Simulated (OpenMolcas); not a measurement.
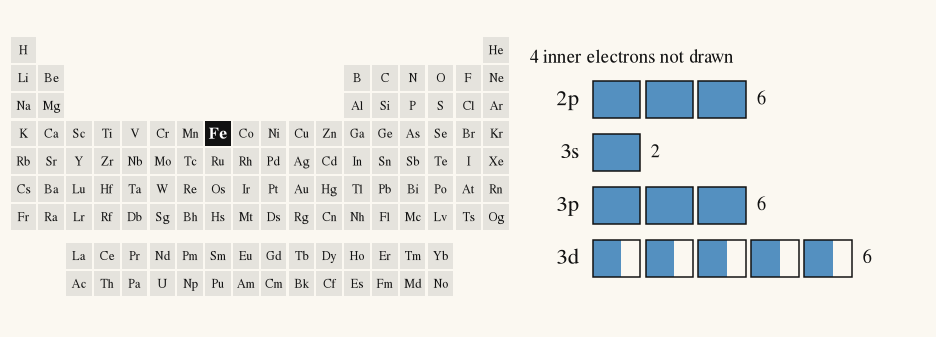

*Left, the place of iron in the periodic table; right, the outer shells of the leading configuration of the lowest level: a box for each of the 2l + 1 orbitals, shaded by the share of the shell that is filled, with the electron count at the right.*

## Run report: Fe²⁺, multiconfigurational calculation (part 1 of 2)

Fe²⁺, among 6 point charges of −1 e at 2.07 Å, octahedron (Oh), whose field is part of the energies. Computed at this level: state-averaged CASSCF, active space 6 electrons in the shell 3d, basis ANO-RCC-VTZP, DKH2 scalar Hamiltonian, spin-orbit coupling by RASSI with atomic mean-field integrals (OpenMolcas).

## Key numbers

```tsv
quantity	value
outcome	converged
energy of the lowest spin-free term	−1273.60148 hartree
energy of the lowest spin-orbit level	−1273.60308 hartree
largest spread among components of a term	0.0 cm⁻¹
hardware	1 CPU thread, shared host
wall time	40 s
```

## Notes

Without dynamic correlation the splittings between terms come out too large, often by 20 to 50 %. To bear in mind: point charges lack covalency, field too small at true ligand charges; small active space favours high spin, ground spin may be wrong.

## Input file
```
&GATEWAY
Coord
1

Fe 0.0 0.0 0.0
Basis=ANO-RCC-VTZP
Group=XYZ
NoMove
AngMom=0.0 0.0 0.0
AMFI
XField
3 Angstrom 0
2.070000 0.000000 0.000000 -1.000000
0.000000 2.070000 0.000000 -1.000000
0.000000 0.000000 2.070000 -1.000000
&SEWARD
&RASSCF
FileOrb=start.orb
Symmetry=1
Spin=5
nActEl=6 0 0
Inactive=3 6
Ras2=5 0
CIRoot=5 5 1
SDav=5
CIMx=300
Iter=120 100
PrWF=0.3
OrbListing=Nothing
MaxOrb=0
>>> COPY $Project.JobIph JOB001
&RASSCF
FileOrb=start.orb
Symmetry=1
Spin=3
nActEl=6 0 0
Inactive=3 6
Ras2=5 0
CIRoot=45 45 1
SDav=45
CIMx=300
Iter=120 100
PrWF=0.3
OrbListing=Nothing
MaxOrb=0
>>> COPY $Project.JobIph JOB002
&RASSCF
FileOrb=start.orb
Symmetry=1
Spin=1
nActEl=6 0 0
Inactive=3 6
Ras2=5 0
CIRoot=50 50 1
SDav=50
CIMx=300
Iter=120 100
PrWF=0.3
OrbListing=Nothing
MaxOrb=0
>>> COPY $Project.JobIph JOB003
&RASSI
NrOfJobIphs=3 5 45 50
1 2 3 4 5
1 2 3 4 5 6 7 8 9 10 11 12 13 14 15 16 17 18 19 20 21 22 23 24 25 26 27
28 29 30 31 32 33 34 35 36 37 38 39 40 41 42 43 44 45
1 2 3 4 5 6 7 8 9 10 11 12 13 14 15 16 17 18 19 20 21 22 23 24 25 26 27
28 29 30 31 32 33 34 35 36 37 38 39 40 41 42 43 44 45 46 47 48 49 50
IphNames
JOB001
JOB002
JOB003
EJob
SpinOrbit
DIPRint=1.0
SOCoupling=1000.0
Subsets=2
Property=9
'ANGMOM' 1 'ANGMOM' 2 'ANGMOM' 3 'MLTPL  1' 1 'MLTPL  1' 2 'MLTPL  1' 3
'AMFI' 1 'AMFI' 2 'AMFI' 3
SOProperty=3
'ANGMOM' 1 'ANGMOM' 2 'ANGMOM' 3
```

The file start.orb holds starting orbitals from an earlier step. A driver script formed the levels outside the program, from RASSI's spin-orbit matrix and the active-space energies, averaged over the components of each term or state.

Launched with:
```bash
OMP_NUM_THREADS=1 MOLCAS_MEM=1689 MOLCAS_PROJECT=a pymolcas a.inp > a.log  # once for each step of the input, in one work folder
```

## The program's output (extracts)
```
--- SEWARD ---
Basis set label: FE.ANO-RCC...6S5P3D2F1G.

      Electronic valence basis set:
      ------------------
      Associated Effective Charge  26.000000 au
      Associated Actual Charge     26.000000 au
      Nuclear Model: Point charge

      Shell  nPrim  nBasis  Cartesian Spherical Contaminant
         s      21       6        X
         p      15       5        X
         d      10       3                 X
         f       6       2                 X
         g       4       1                 X
                  Relativistic Douglas-Kroll-Hess integrals:
                    - DKH order of Hamiltonian: 2
                    - DKH order of Properties : 0
                  Atomic mean-field integrals
--- RASSCF ---
Wave function specifications:
      -----------------------------

      Number of closed shell electrons          18
      Number of electrons in active shells       6
      Max number of holes in RAS1 space          0
      Max nr of electrons in RAS3 space          0
      Number of inactive orbitals                9
      Number of active orbitals                  5
      Number of secondary orbitals              45
      Spin quantum number                      2.0
      State symmetry                             1
Orbital specifications:
      -----------------------

      Symmetry species                           1   2
                                                ag  au
      Frozen orbitals                            0   0
      Inactive orbitals                          3   6
      Active orbitals                            5   0
      RAS1 orbitals                              0   0
      RAS2 orbitals                              5   0
      RAS3 orbitals                              0   0
      Secondary orbitals                        22  23
      Deleted orbitals                           0   0
      Number of basis functions                 30  29
      Number of CSFs                             5
      Number of root(s) required                 5
      Iter CI   SX   CI       RASSCF       Energy    max ROT     max BLB   max BLB  Level Ln srch  Step   QN
          iter iter root      energy       change     param      element    value   shift minimum  type update
 Nr of preliminary CI iterations:   1
      Total energies have been shifted. Add                -1000.00 au
        1   1   10    0  -273.54396634    0.00E+00  -8.40E-02    6  14 1  1.71E-01*  0.44   0.00    SX    NO
        2   1   10    0  -273.58778005   -4.38E-02* -1.80E-02    6  12 2  1.22E-01*  0.61   0.00    SX    NO
        3   1    9    0  -273.59539378   -7.61E-03*  1.30E-02    4  10 2 -3.94E-02*  0.55   0.00    SX    NO
        4   1    9    0  -273.59674433   -1.35E-03*  3.56E-03    6  12 2  2.39E-02*  0.58   0.00    SX    NO
        5   1    9    0  -273.59702842   -2.84E-04* -1.60E-03    6  12 2 -9.29E-03*  0.57   0.70    QN   YES
        6   1    7    0  -273.59710084   -7.24E-05*  3.48E-04    6  14 1  6.32E-04*  0.57   1.03    QN   YES
        7   1    7    0  -273.59710164   -7.98E-07* -1.47E-04    6  14 1  1.75E-04*  0.57   1.42    LS   YES
        8   1    6    0  -273.59710172   -7.74E-08*  2.56E-05    4  10 2  1.28E-04*  0.57   1.00    QN   YES
        9   1    5    0  -273.59710173   -1.35E-08* -9.05E-06    7  15 1 -1.46E-05   0.57   1.13    QN   YES
       10   1    4    0  -273.59710173   -6.49E-10  -3.74E-06    6  12 2 -5.03E-06   0.57   1.35    QN   YES
      Convergence after 10 iterations
       11   1    4    0  -273.59710173   -8.48E-11  -3.74E-06    4  10 2 -1.65E-06   0.57   1.35    QN   YES
      Natural orbitals and occupation numbers for root  1
      sym 1:   1.000000   1.000000   1.000000   2.000000   1.000000
      Natural orbitals and occupation numbers for root  2
      sym 1:   1.000000   2.000000   1.000000   1.000000   1.000000
      Natural orbitals and occupation numbers for root  3
      sym 1:   2.000000   1.000000   1.000000   1.000000   1.000000
::    RASSCF root number  1 Total energy:  -1273.60147636
::    RASSCF root number  2 Total energy:  -1273.60147636
::    RASSCF root number  3 Total energy:  -1273.60147636
::    RASSCF root number  4 Total energy:  -1273.59053980
::    RASSCF root number  5 Total energy:  -1273.59053980
--- RASSCF ---
Wave function specifications:
      -----------------------------

      Number of closed shell electrons          18
      Number of electrons in active shells       6
      Max number of holes in RAS1 space          0
      Max nr of electrons in RAS3 space          0
      Number of inactive orbitals                9
      Number of active orbitals                  5
      Number of secondary orbitals              45
      Spin quantum number                      1.0
      State symmetry                             1
Orbital specifications:
      -----------------------

      Symmetry species                           1   2
                                                ag  au
      Frozen orbitals                            0   0
      Inactive orbitals                          3   6
      Active orbitals                            5   0
      RAS1 orbitals                              0   0
      RAS2 orbitals                              5   0
      RAS3 orbitals                              0   0
      Secondary orbitals                        22  23
      Deleted orbitals                           0   0
      Number of basis functions                 30  29
      Number of CSFs                            45
      Number of root(s) required                45
      Iter CI   SX   CI       RASSCF       Energy    max ROT     max BLB   max BLB  Level Ln srch  Step   QN
          iter iter root      energy       change     param      element    value   shift minimum  type update
 Nr of preliminary CI iterations:   1
      Total energies have been shifted. Add                -1000.00 au
        1   1    7    0  -273.44052362    0.00E+00   7.78E-03    8  16 1 -1.80E-02*  0.57   0.00    SX    NO
        2   1    9    0  -273.44119444   -6.71E-04* -1.54E-03    6  10 2 -1.50E-02*  0.55   0.00    SX    NO
        3   1    8    0  -273.44129405   -9.96E-05* -1.28E-03    8  16 1 -2.91E-03*  0.56   0.00    SX    NO
        4   1    8    0  -273.44131142   -1.74E-05*  2.88E-04    6  10 2 -2.70E-03*  0.55   0.00    SX    NO
        5   1    7    0  -273.44131475   -3.33E-06* -1.77E-04    6  10 2  8.06E-04*  0.56   0.73    QN   YES
        6   1    6    0  -273.44131559   -8.41E-07*  6.05E-05    7  15 1 -8.47E-05   0.56   1.11    QN   YES
        7   1    5    0  -273.44131563   -3.53E-08* -1.70E-05    6  10 2 -2.87E-05   0.56   1.25    QN   YES
        8   1    4    0  -273.44131563   -2.41E-09   3.35E-06    8  16 1  7.13E-06   0.56   1.07    QN   YES
      Convergence after  8 iterations
        9   1    4    0  -273.44131563   -7.09E-11   3.35E-06    8  16 1  2.20E-06   0.56   1.07    QN   YES
      Natural orbitals and occupation numbers for root  1
      sym 1:   1.668233   0.403644   1.674951   1.225244   1.027928
      Natural orbitals and occupation numbers for root  2
      sym 1:   1.672282   1.674757   1.034626   1.220884   0.397451
      Natural orbitals and occupation numbers for root  3
      sym 1:   1.675101   1.223531   0.401221   1.669598   1.030550
::    RASSCF root number  1 Total energy:  -1273.50282027
::    RASSCF root number  2 Total energy:  -1273.50282027
::    RASSCF root number  3 Total energy:  -1273.50282027
::    RASSCF root number  4 Total energy:  -1273.49948542
::    RASSCF root number  5 Total energy:  -1273.49948542
::    RASSCF root number  6 Total energy:  -1273.49948542
::    RASSCF root number  7 Total energy:  -1273.49470870
::    RASSCF root number  8 Total energy:  -1273.49470870
::    RASSCF root number  9 Total energy:  -1273.49470870
::    RASSCF root number 10 Total energy:  -1273.49247043
::    RASSCF root number 11 Total energy:  -1273.49247043
::    RASSCF root number 12 Total energy:  -1273.48562729
::    RASSCF root number 13 Total energy:  -1273.48562729
::    RASSCF root number 14 Total energy:  -1273.48562729
::    RASSCF root number 15 Total energy:  -1273.48037446
::    RASSCF root number 16 Total energy:  -1273.48037446
::    RASSCF root number 17 Total energy:  -1273.48037446
::    RASSCF root number 18 Total energy:  -1273.47740610
::    RASSCF root number 19 Total energy:  -1273.47739347
::    RASSCF root number 20 Total energy:  -1273.47739347
::    RASSCF root number 21 Total energy:  -1273.47739347
::    RASSCF root number 22 Total energy:  -1273.47285998
::    RASSCF root number 23 Total energy:  -1273.47285998
::    RASSCF root number 24 Total energy:  -1273.47285998
::    RASSCF root number 25 Total energy:  -1273.46784024
::    RASSCF root number 26 Total energy:  -1273.46784024
::    RASSCF root number 27 Total energy:  -1273.46332485
::    RASSCF root number 28 Total energy:  -1273.46331034
::    RASSCF root number 29 Total energy:  -1273.46331034
::    RASSCF root number 30 Total energy:  -1273.46331034
--- RASSCF ---
Wave function specifications:
      -----------------------------

      Number of closed shell electrons          18
      Number of electrons in active shells       6
      Max number of holes in RAS1 space          0
      Max nr of electrons in RAS3 space          0
      Number of inactive orbitals                9
      Number of active orbitals                  5
      Number of secondary orbitals              45
      Spin quantum number                      0.0
      State symmetry                             1
Orbital specifications:
      -----------------------

      Symmetry species                           1   2
                                                ag  au
      Frozen orbitals                            0   0
      Inactive orbitals                          3   6
      Active orbitals                            5   0
      RAS1 orbitals                              0   0
      RAS2 orbitals                              5   0
      RAS3 orbitals                              0   0
      Secondary orbitals                        22  23
      Deleted orbitals                           0   0
      Number of basis functions                 30  29
      Number of CSFs                            50
      Number of root(s) required                50
      Iter CI   SX   CI       RASSCF       Energy    max ROT     max BLB   max BLB  Level Ln srch  Step   QN
          iter iter root      energy       change     param      element    value   shift minimum  type update
 Nr of preliminary CI iterations:   1
      Total energies have been shifted. Add                -1000.00 au
        1   1    7    0  -273.36382204    0.00E+00  -3.04E-03    8  16 1 -6.41E-03*  0.55   0.00    SX    NO
        2   1    8    0  -273.36399235   -1.70E-04*  6.68E-04    4  12 2 -7.58E-03*  0.54   0.00    SX    NO
        3   1    8    0  -273.36401846   -2.61E-05*  5.58E-04    4  12 2  1.40E-03*  0.55   0.00    SX    NO
        4   1    7    0  -273.36402320   -4.75E-06*  1.29E-04    4  12 2 -1.42E-03*  0.55   0.00    SX    NO
        5   1    7    0  -273.36402416   -9.52E-07* -7.98E-05    4  12 2  4.52E-04*  0.55   0.72    QN   YES
        6   1    6    0  -273.36402441   -2.54E-07* -2.70E-05    4  15 1 -3.68E-05   0.55   1.10    QN   YES
        7   1    5    0  -273.36402442   -1.06E-08* -8.09E-06    4  12 2 -1.58E-05   0.55   1.27    QN   YES
        8   1    4    0  -273.36402442   -7.95E-10  -1.25E-06    8  16 1  2.65E-06   0.55   1.06    QN   YES
      Convergence after  8 iterations
        9   1    4    0  -273.36402442   -1.68E-11  -1.25E-06    8  16 1  8.24E-07   0.55   1.06    QN   YES
      Natural orbitals and occupation numbers for root  1
      sym 1:   1.852047   1.852047   0.221929   1.852047   0.221929
      Natural orbitals and occupation numbers for root  2
      sym 1:   0.452230   0.753496   1.907402   1.614547   1.272325
      Natural orbitals and occupation numbers for root  3
      sym 1:   1.899897   1.137336   0.330025   1.756777   0.875966
::    RASSCF root number  1 Total energy:  -1273.45922155
::    RASSCF root number  2 Total energy:  -1273.45415513
::    RASSCF root number  3 Total energy:  -1273.45415513
::    RASSCF root number  4 Total energy:  -1273.45415513
::    RASSCF root number  5 Total energy:  -1273.44919973
::    RASSCF root number  6 Total energy:  -1273.44919973
::    RASSCF root number  7 Total energy:  -1273.44919973
::    RASSCF root number  8 Total energy:  -1273.44285336
::    RASSCF root number  9 Total energy:  -1273.44285336
::    RASSCF root number 10 Total energy:  -1273.44157158
::    RASSCF root number 11 Total energy:  -1273.44056036
::    RASSCF root number 12 Total energy:  -1273.44056036
::    RASSCF root number 13 Total energy:  -1273.44056036
::    RASSCF root number 14 Total energy:  -1273.44012952
::    RASSCF root number 15 Total energy:  -1273.43757932
::    RASSCF root number 16 Total energy:  -1273.43757932
::    RASSCF root number 17 Total energy:  -1273.43757932
::    RASSCF root number 18 Total energy:  -1273.43432925
::    RASSCF root number 19 Total energy:  -1273.43432925
::    RASSCF root number 20 Total energy:  -1273.42898922
::    RASSCF root number 21 Total energy:  -1273.42898922
::    RASSCF root number 22 Total energy:  -1273.42898922
::    RASSCF root number 23 Total energy:  -1273.40829283
::    RASSCF root number 24 Total energy:  -1273.40074260
::    RASSCF root number 25 Total energy:  -1273.40074260
::    RASSCF root number 26 Total energy:  -1273.40074260
::    RASSCF root number 27 Total energy:  -1273.39132000
::    RASSCF root number 28 Total energy:  -1273.39132000
::    RASSCF root number 29 Total energy:  -1273.36685354
::    RASSCF root number 30 Total energy:  -1273.36492746
```

(Continued in part 2.)
